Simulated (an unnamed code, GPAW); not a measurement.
# Polarisability and absorbance of two-dimensional MoS2

A sheet has no bulk dielectric constant, so the results for MoS2 are given per area. The cell is first relaxed with the unnamed code.

Calculated with GPAW 26.7.0; DFT, LDA, plane-wave PAW (GPAW data sets), scalar-relativistic, RPA, optical limit.

### 1. The structure

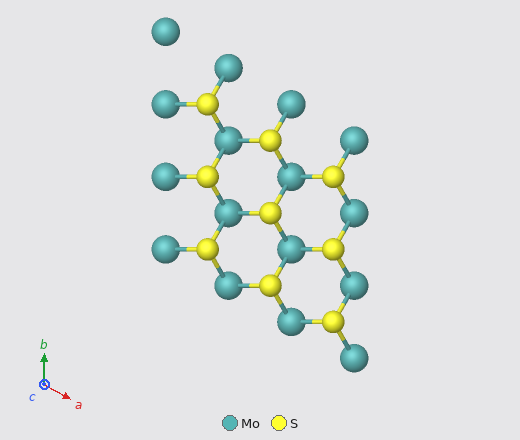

The cell as given, from above (molybdenum teal, sulfur yellow). 3×3×1 cells are drawn. Bonds to atoms that aren't drawn are left out. Some periodic images of atoms are drawn too.

The cell holds 3 atoms: 1 Mo and 2 S. Cell: a = 3.169 Å, b = 3.169 Å, c = 30.061 Å, α = 90.0°, β = 90.0°, γ = 120.0°. It derives from MoS2. One layer cut from layered MoS2. Vacuum lies along c. The height across the vacuum is the one that the program set for its solve, not the one typed.

Coordinates:

```cif
data_structure
_symmetry_space_group_name_H-M 'P 1'
_symmetry_Int_Tables_number 1
_cell_length_a 3.1690
_cell_length_b 3.1690
_cell_length_c 30.0606
_cell_angle_alpha 90.000
_cell_angle_beta 90.000
_cell_angle_gamma 120.000
_cell_volume 261.44
loop_
_atom_site_label
_atom_site_type_symbol
_atom_site_fract_x
_atom_site_fract_y
_atom_site_fract_z
_atom_site_occupancy
Mo1 Mo 0.00000 0.00000 0.31820 1
S2 S 0.66667 0.33333 0.26613 1
S3 S 0.66667 0.33333 0.37026 1
```

### 2. Relaxation

The structure was built or cut out here, so it is relaxed before any spectrum is computed.

This step: DFT, LDA, plane-wave PAW, default files, scalar-relativistic, relaxation (unnamed code).

input.yaml reads:

```yaml
crystal:
  lattice:
    - [3.169, 0.0, 0.0]
    - [-1.5845, 2.7444345, 0.0]
    - [0.0, 0.0, 19.130296]
  atoms:
    - { symbol: Mo, position: [0.0, 0.0, 0.5] }
    - { symbol: S, position: [0.66666667, 0.33333333, 0.41818485] }
    - { symbol: S, position: [0.66666667, 0.33333333, 0.58181515] }
  periodic: [true, true, false]
kpoints:
  mp_grid: { grid: [8, 8, 1] }
scf:
  occupations: { method: fermi_dirac, width: 0.05 }
hamiltonian:
  xc: lda
output:
  forces: true
  stress: true
  write_density: true
  write_potential: true
  elf: true
  volumetric_format: npy
relax:
  f_tol: 0.02
  max_steps: 50
  cell: {}
```

Command:

```
$ dft run input.yaml --threads 1 --pin off --max-ram 4096MiB --backend cpu --events-out ev --progress --plain --runs-dir out
```

Numbers of over 12 decimals in the logs are rounded to 6 here.

What it wrote:

```text
Warning: crystal.periodic: the lattice vector that does not repeat stood 0.000° off the slab's normal, 19.130 Å along it as the deck builds it. The run solves the slab on a vector along the normal, 30.061 Å long, with every atom where it was (on the deck's vector they left 16.00 Å outside them, and the widest stretch free of ions among them is 1.57 Å). A fractional position that the run reports is one of the run's ce [...]
crystal.periodic: the lattice vector that does not repeat stood 0.000° off the slab's normal, 19.130 Å along it as the deck builds it. The run solves the slab on a vector along the normal, 30.061 Å long, with every atom where it was (on the deck's vector they left 16.00 Å outside them, and the widest stretch free of ions among them is 1.57 Å). A fractional position that the run reports is one of the run's cell, which [...]
Engine: dft, aarch64-unknown-linux-gnu
Pseudopotentials: kind: paw
Pseudopotential: Mo, paw, valence charge 14, recommended cutoff 420 eV (normal), Mo.paw
Pseudopotential: S, paw, valence charge 6, recommended cutoff 420 eV (normal), S.paw
Functional definition: SPW92
  exchange = slater_x
  correlation = pw_c
Crystal: 3 atoms, lattice volume = 261.440 Å³
Basis set: ecut = 420 eV, 5093 PW (Γ)
Bands: 17, of which v1, the nominal top of the filled ones, is band 13 counted from 1 (12 counted from 0)
Symmetry: 12 space group operations
Space group: P-6m2 (ITA 187), of the structure as read, at distance tolerance 6.4e-5 Å
k-points: 10 of 64 (time reversal used)
Non-local potential: Mo, projectors of the file, l = 0: 3, l = 1: 2, l = 2: 2, l = 3: 1
Non-local potential: S, projectors of the file, l = 0: 2, l = 1: 2, l = 2: 2
PAW form: soft (Blöchl's): semilocal exchange-correlation on the pseudo side does not see the compensation charge
PAW frozen core: Mo, regenerated for the run's functional, and the local potential with it (the file was generated under x = pbe(κ = 0.804, μ = 0.219515), c = pbe(β = 0.066725))
PAW frozen core: S, regenerated for the run's functional, and the local potential with it (the file was generated under x = pbe(κ = 0.804, μ = 0.219515), c = pbe(β = 0.066725))
PAW one-centre angular grid: Mo, 590 points (default); XC on 64 Gauss nodes
PAW one-centre angular grid: S, 110 points (default); XC on 64 Gauss nodes
Initial density: superposition of atomic densities (neutral atoms: chi_scale 0, normalization atom), corrected by the library's trained network
Initial wavefunctions: pseudopotential atomic-orbital guess
Functional: x = slater, c = lda
SCF iter   1: F=—  HF=-6584.737361 eV  |F-HF|=—  |Δ(HF+E_count)|=         —  Δρ=3.66e-3  dr2=3.41e-2  ethr=1.77e-3  ⟨swp⟩=14.5  Hψ=1677  notcnv=0
preconditioner: auto → none  [insulator: Δε(μ)=1.891 eV  Ē_g=8.000 eV  σ=0.050 eV  W_gap=1.00  n_scr=16 (ndim 8)  ℏωp=9.7 eV  f_vac=0.766  D(μ)=0.00/eV (n_scr^D=0)  ε∞_Penn≈2.5]
SCF iter   2: F=—  HF=-6584.756407 eV  |F-HF|=—  |Δ(HF+E_count)|=   1.90e-2  Δρ=4.33e-3  dr2=1.43e-1  ethr=1.31e-4  ⟨swp⟩=4.3  Hψ=510  notcnv=0
SCF iter   3: F=—  HF=-6584.737637 eV  |F-HF|=—  |Δ(HF+E_count)|=   1.88e-2  Δρ=1.54e-3  dr2=6.37e-3  ethr=1.31e-4  ⟨swp⟩=3.0  Hψ=337  notcnv=0
SCF iter   4: F=—  HF=-6584.737927 eV  |F-HF|=—  |Δ(HF+E_count)|=   2.89e-4  Δρ=2.59e-4  dr2=1.57e-4  ethr=2.45e-5  ⟨swp⟩=2.4  Hψ=300  notcnv=0
SCF iter   5: F=—  HF=-6584.737951 eV  |F-HF|=—  |Δ(HF+E_count)|=   2.46e-5  Δρ=4.70e-5  dr2=3.40e-6  ethr=6.03e-7  ⟨swp⟩=3.5  Hψ=410  notcnv=0
SCF iter   6: F=—  HF=-6584.737944 eV  |F-HF|=—  |Δ(HF+E_count)|=   7.35e-6  Δρ=1.47e-5  dr2=3.08e-7  ethr=1.31e-8  ⟨swp⟩=3.6  Hψ=377  notcnv=0
SCF iter   7: F=-6584.737944 eV  HF=-6584.737944 eV  |F-HF|=1.73e-10  |Δ(HF+E_count)|=   1.53e-7  Δρ=3.27e-6  dr2=1.16e-8  ethr=3.85e-10  ⟨swp⟩=15.4  Hψ=1719  notcnv=0
SCF 1 converged in 7 iterations: F = -6584.737944 eV  dr2 = 1.16e-8
  greatest PAW one-centre occupation: 0.999 electrons in one spin orbital (limit 2), on the Mo atom at site 0 (counted from 0), in its partial waves of l = 0
relax step   1: F+E_penalty+E_count = -6584.73794412 eV  Δ(F+E_penalty+E_count) = +0.000e0 eV  max|allowed force component| = 5.581e-1 eV/Å  Δτ_max = 0.0000 Å  P = -3.753 N/m  Ω = 261.440 Å³  fix = [c, alpha, beta]  reactions: c +0.000 N/m  (7 SCF iters, dr2 threshold 1.00e-7 eV, accepted)
Crystal: 3 atoms, lattice volume = 252.584 Å³
Basis set: ecut = 420 eV, 4913 PW (Γ)
Initial density: handed on by an earlier stage of this run
Initial wavefunctions: those handed on with the density
iter 1 solved again at ethr=5.31e-5 eV; its pass at ethr=3.10e-3 eV (dr2=1.38e-2 eV) is discarded
SCF iter   1: F=—  HF=-6584.780443 eV  |F-HF|=—  |Δ(HF+E_count)|=         —  Δρ=1.47e-3  dr2=1.86e-2  ethr=5.31e-5  ⟨swp⟩=3.6  Hψ=1730  notcnv=0
eigensolver tolerance schedule calibrated: the retry pair's looser diagonalisation under-reported the residual by θ = 0.26 (0.15/decade); ethr = c·dr2/N_el runs at the constant in force after the calibration composes with the one it found (an armed cap, an earlier calibration), c = 4.6e-2
preconditioner: auto → none  [insulator: Δε(μ)=2.130 eV  Ē_g=8.298 eV  σ=0.050 eV  W_gap=1.00  n_scr=16 (ndim 8)  ℏωp=9.9 eV  f_vac=0.766  D(μ)=0.00/eV (n_scr^D=0)  ε∞_Penn≈2.4]
SCF iter   2: F=—  HF=-6584.787376 eV  |F-HF|=—  |Δ(HF+E_count)|=   6.93e-3  Δρ=2.84e-3  dr2=7.39e-2  ethr=3.31e-5  ⟨swp⟩=4.3  Hψ=498  notcnv=0  recentre
SCF iter   3: F=—  HF=-6584.777309 eV  |F-HF|=—  |Δ(HF+E_count)|=   1.01e-2  Δρ=7.11e-4  dr2=2.68e-3  ethr=3.31e-5  ⟨swp⟩=3.9  Hψ=443  notcnv=0
SCF iter   4: F=—  HF=-6584.776827 eV  |F-HF|=—  |Δ(HF+E_count)|=   4.82e-4  Δρ=2.16e-4  dr2=5.18e-5  ethr=4.76e-6  ⟨swp⟩=3.3  Hψ=381  notcnv=0
SCF iter   5: F=—  HF=-6584.776826 eV  |F-HF|=—  |Δ(HF+E_count)|=   8.75e-7  Δρ=4.08e-5  dr2=2.16e-6  ethr=9.19e-8  ⟨swp⟩=3.0  Hψ=384  notcnv=0
SCF iter   6: F=-6584.776826 eV  HF=-6584.776826 eV  |F-HF|=9.28e-8  |Δ(HF+E_count)|=   6.40e-8  Δρ=1.12e-5  dr2=1.88e-7  ethr=5.32e-10  ⟨swp⟩=16.7  Hψ=1925  notcnv=0
SCF 2 converged in 6 iterations: F = -6584.776826 eV  dr2 = 1.88e-7
relax step   2: F+E_penalty+E_count = -6584.77682577 eV  Δ(F+E_penalty+E_count) = -3.888e-2 eV  max|allowed force component| = 7.893e-2 eV/Å  Δτ_max = 0.0145 Å  P = +0.464 N/m  Ω = 252.584 Å³  energy of the carried Pulay correction = +1.495e-4 eV  fix = [c, alpha, beta]  reactions: c +0.000 N/m  (6 SCF iters, dr2 threshold 3.00e-7 eV, accepted)
Crystal: 3 atoms, lattice volume = 253.419 Å³
Basis set: ecut = 420 eV, 4937 PW (Γ)
iter 1 solved again at ethr=1.05e-6 eV; its pass at ethr=3.10e-3 eV (dr2=2.74e-4 eV) is discarded
SCF iter   1: F=—  HF=-6584.777418 eV  |F-HF|=—  |Δ(HF+E_count)|=         —  Δρ=1.78e-4  dr2=2.55e-4  ethr=1.05e-6  ⟨swp⟩=4.1  Hψ=1550  notcnv=0
preconditioner: auto → none  [insulator: Δε(μ)=2.160 eV  Ē_g=8.275 eV  σ=0.050 eV  W_gap=1.00  n_scr=16 (ndim 8)  ℏωp=9.9 eV  f_vac=0.766  D(μ)=0.00/eV (n_scr^D=0)  ε∞_Penn≈2.4]
SCF iter   2: F=—  HF=-6584.777525 eV  |F-HF|=—  |Δ(HF+E_count)|=   1.07e-4  Δρ=3.49e-4  dr2=1.09e-3  ethr=9.80e-7  ⟨swp⟩=3.6  Hψ=385  notcnv=0  recentre
SCF iter   3: F=—  HF=-6584.777371 eV  |F-HF|=—  |Δ(HF+E_count)|=   1.54e-4  Δρ=5.45e-5  dr2=9.78e-6  ethr=9.80e-7  ⟨swp⟩=3.0  Hψ=307  notcnv=0
SCF iter   4: F=—  HF=-6584.777371 eV  |F-HF|=—  |Δ(HF+E_count)|=   2.62e-7  Δρ=2.45e-5  dr2=9.69e-7  ethr=3.76e-8  ⟨swp⟩=3.5  Hψ=391  notcnv=0
SCF iter   5: F=—  HF=-6584.777371 eV  |F-HF|=—  |Δ(HF+E_count)|=   2.12e-8  Δρ=1.03e-5  dr2=3.38e-7  ethr=1.15e-9  ⟨swp⟩=16.3  Hψ=1866  notcnv=0
SCF iter   6: F=-6584.777371 eV  HF=-6584.777371 eV  |F-HF|=5.65e-9  |Δ(HF+E_count)|=   9.65e-8  Δρ=2.44e-6  dr2=1.05e-8  ethr=1.15e-9  ⟨swp⟩=14.0  Hψ=1564  notcnv=0
SCF 3 converged in 6 iterations: F = -6584.777371 eV  dr2 = 1.05e-8
relax step   3: F+E_penalty+E_count = -6584.77737099 eV  Δ(F+E_penalty+E_count) = -5.452e-4 eV  max|allowed force component| = 1.021e-2 eV/Å  Δτ_max = 0.0026 Å  P = -0.024 N/m  Ω = 253.419 Å³  energy of the carried Pulay correction = +1.352e-4 eV  fix = [c, alpha, beta]  reactions: c +0.000 N/m  (6 SCF iters, dr2 threshold 3.00e-7 eV, accepted)
Initial wavefunctions: pseudopotential atomic-orbital guess (no wavefunctions were taken with the density)
iter 1 solved again at ethr=1.93e-7 eV; its pass at ethr=3.10e-3 eV (dr2=5.03e-5 eV) is discarded
SCF iter   1: F=—  HF=-6584.777257 eV  |F-HF|=—  |Δ(HF+E_count)|=         —  Δρ=9.98e-6  dr2=3.59e-8  ethr=1.93e-7  ⟨swp⟩=6.4  Hψ=2636  notcnv=0
preconditioner: auto → none  [insulator: Δε(μ)=2.155 eV  Ē_g=8.274 eV  σ=0.050 eV  W_gap=1.00  n_scr=16 (ndim 8)  ℏωp=9.9 eV  f_vac=0.766  D(μ)=0.00/eV (n_scr^D=0)  ε∞_Penn≈2.4]
SCF iter   2: F=—  HF=-6584.777250 eV  |F-HF|=—  |Δ(HF+E_count)|=   7.27e-6  Δρ=5.11e-6  dr2=9.51e-9  ethr=1.38e-10  ⟨swp⟩=4.9  Hψ=553  notcnv=0
SCF iter   3: F=—  HF=-6584.777250 eV  |F-HF|=—  |Δ(HF+E_count)|=   8.36e-9  Δρ=2.26e-6  dr2=1.17e-8  ethr=3.66e-11  ⟨swp⟩=3.2  Hψ=343  notcnv=0
SCF iter   4: F=—  HF=-6584.777250 eV  |F-HF|=—  |Δ(HF+E_count)|=   1.62e-9  Δρ=1.31e-6  dr2=1.54e-8  ethr=3.66e-11  ⟨swp⟩=2.5  Hψ=277  notcnv=0
SCF iter   5: F=—  HF=-6584.777250 eV  |F-HF|=—  |Δ(HF+E_count)|=   1.69e-9  Δρ=5.97e-7  dr2=3.20e-9  ethr=3.66e-11  ⟨swp⟩=2.0  Hψ=202  notcnv=0
SCF iter   6: F=—  HF=-6584.777250 eV  |F-HF|=—  |Δ(HF+E_count)|=  4.38e-10  Δρ=1.36e-7  dr2=1.56e-10  ethr=1.23e-11  ⟨swp⟩=2.3  Hψ=241  notcnv=0
SCF iter   7: F=-6584.777250 eV  HF=-6584.777250 eV  |F-HF|=2.91e-11  |Δ(HF+E_count)|=  1.64e-11  Δρ=3.39e-8  dr2=6.60e-12  ethr=1.00e-12  ⟨swp⟩=10.9  Hψ=1507  notcnv=0
SCF 4 converged in 7 iterations: F = -6584.777250 eV  dr2 = 6.60e-12
relax step   4: F+E_penalty+E_count = -6584.77724957 eV  Δ(F+E_penalty+E_count) = +1.214e-4 eV  max|allowed force component| = 1.013e-2 eV/Å  Δτ_max = 0.0000 Å  P = -0.025 N/m  Ω = 253.419 Å³  fix = [c, alpha, beta]  reactions: c +0.000 N/m  stress off target by 2.48e-2 N/m on what of the cell is left free  SCF on the basis re-selected at this cell (its energy is not comparable with the rows above)  (7 SCF iters)
basis re-selected at this cell: Δ(F+E_penalty+E_count) = +1.214e-4 eV, ΔP = -0.001 N/m vs the last step (what re-selecting the basis moved, of the pressure what is left beyond the Pulay correction that the steps carried, after the strain that the cell walked since its last selection, with what the two solves' SCF thresholds leave and, on support functions, any second-order correction that the steps lacked; it is no m [...]
WARN: The output density's exchange-correlation potential varies sharply where the density is thin. Do not read a vacuum level from v_tot or v_xc, or from such a field of the output density. On a cell that repeats whose density bears no net charge and no dipole along the vacuum's axis use v_es (v_loc + v_h of the components); under efield.dipole_correction with no amplitude use v_es + v_field, which holds any externa [...]
SCF converged after 7 iterations
Free energy (F): -6584.777250 eV
Harris-Foulkes:  -6584.777250 eV  (|F-HF|=2.91e-11)
Internal energy: -6584.777250 eV  (E = F + TS)
E sigma→0 (E₀):  -6584.777250 eV
Fermi energy:    -5.222067 eV
--- Per-component energies (eV) ---
  E_band       = -581.589214
  E_kinetic    = 659.531995
  E_local      = -46006.273068  (includes V_loc(G=0)·N_el)
  E_nonlocal   = 206.355995
  E_hartree    = 22561.624829
  E_xc         = -376.576188
  E_vxc        = -406.257789  (∫ρ·V_xc dr)
  E_paw        = -4226.890084  (= ΣΔE_a)
  E_vpaw       = -158.195767  (= ΣTr[D̂ρ^β])
  E_aug_tail   = 0.000021  (compensation charges beyond the density's cutoff)
  E_ewald      = 20596.670039
  E_core_change = 0.779211  (= ΣΔE_core)
  E_smearing   = -0.000000  (= −TS)
  E_closure    = -0.000000  (closes the sum)
  Σ components = -6584.777250   (vs F -6584.777250, Δ=0.00e0)
--- Forces (eV/Å), atoms counted from 1 ---
  atom   1  Mo     0.00000000     0.00000000     0.00000000
  atom   2  S     -0.00000000     0.00000000     0.01013458
  atom   3  S     -0.00000000     0.00000000    -0.01013458
  max |Σ_I F_I| component: 1.57e-16 eV/Å
--- 2D stress c σ (N/m, compression-positive) ---
       -0.024840       0.000000       0.000000
        0.000000      -0.024840       0.000000
        0.000000       0.000000       0.000000
  P = ½ c Tr σ = -0.0248 N/m
--- Band table (eV; the first three rows and the last of 10) ---
  k-point 0: bands = [... 9 lower, -8.0496, -7.6147, -7.6147, -6.2700, -3.2055, -3.2055, -2.9171, -2.9171]
  k-point 1: bands = [... 9 lower, -8.5362, -7.9814, -7.2014, -6.3759, -3.5370, -3.4436, -3.1851, -2.8058]
  k-point 2: bands = [... 9 lower, -8.6657, -7.8821, -7.4759, -6.9463, -3.9547, -3.6311, -3.1099, -2.1253]
  k-point 9: bands = [... 9 lower, -9.4018, -9.2432, -8.2020, -6.2955, -4.1149, -2.9906, -2.5500, -1.0942]
--- Relaxed structure (3 steps of the walk, 3 accepted, 1 SCFs on fresh bases) ---
  F+E_penalty+E_count = -6584.77724957 eV   max|allowed force component| = 1.013e-2 eV/Å   (the final SCF, on the basis selected at the relaxed cell)
  cell:  # Å, volume = 253.4188 Å³
    - [3.120006, 0.0, 0.0]
    - [-1.560003, 2.702004, 0.0]
    - [0.0, 0.0, 30.060592]
  atoms:
    - { symbol: Mo, position: [-2.4671622953265834e-17, -4.934324549294137e-17, 0.318196] }
    - { symbol: S, position: [0.666667, 0.333333, 0.266524] }
    - { symbol: S, position: [0.666667, 0.333333, 0.369868] }
```

Wall time 19 s (1 thread of Arm Neoverse V2, shared host); peak memory 0.38 GiB.

With the open boundary the program solves in a cell lengthened to 30.1 Å along the normal; volumes below are of that cell.

The steps of the relaxation:

```
step  energy less that of the first step (eV)  largest force component (eV/Å)  volume (Å³)
   1                                   0.0000                          0.5581       261.44
   2                                  -0.0389                          0.0789       252.58
   3                                  -0.0394                          0.0102       253.42
  4*                                  -0.0393                          0.0101       253.42
```

Relaxation steps marked * repeat the geometry before them on a plane-wave basis chosen anew for their cell, so energy and pressure can jump there.

Forces are held to the 12 operations that the run works with; a distortion that breaks them can't arise in this run.

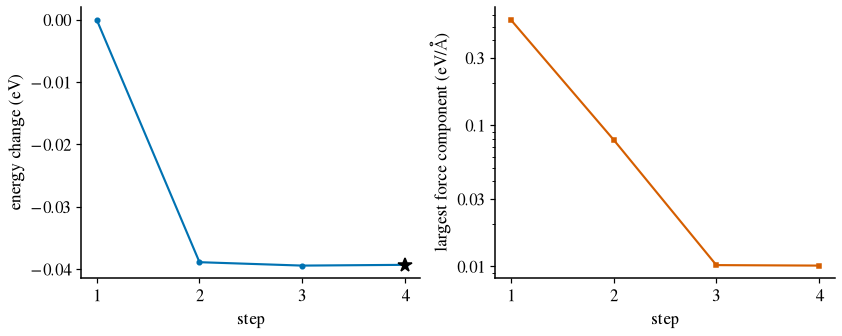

Energy and largest force along the relaxation. Stars mark steps on a basis chosen anew.

```
cell as run  before  after  change
      a (Å)   3.169  3.120  -1.5 %
      b (Å)   3.169  3.120  -1.5 %
```

The atoms that moved most (Å, along periodic axes as changes of fractional coordinates times the final cell, across vacuum about the mean position):

```
atom     dx     dy      dz  length
  S3  0.000  0.000  -0.012   0.012
  S2  0.000  0.000   0.012   0.012
```

Final coordinates:

```xyz
3
Lattice="3.1200 0.0000 0.0000 -1.5600 2.7020 0.0000 0.0000 0.0000 30.0606" Properties=species:S:1:pos:R:3
Mo    0.0000    0.0000    9.5651
S     1.5600    0.9007    8.0119
S     1.5600    0.9007   11.1184
```

The relaxation ends with a largest force component of 0.010 eV/Å.

[end of part 1 of 2]

[Machine, clock and banner lines and Python warnings are left out of the logs.]

[Logs are printed without paths, hosts, clocks, repeated set-up lines and the standing remarks that a program may print on its own settings, such as how far it seeks lower states.]

[Hosts, paths, dates, database ids (printed as entryN), source tags and the programs' standing remarks are cut or masked in the printed files.]
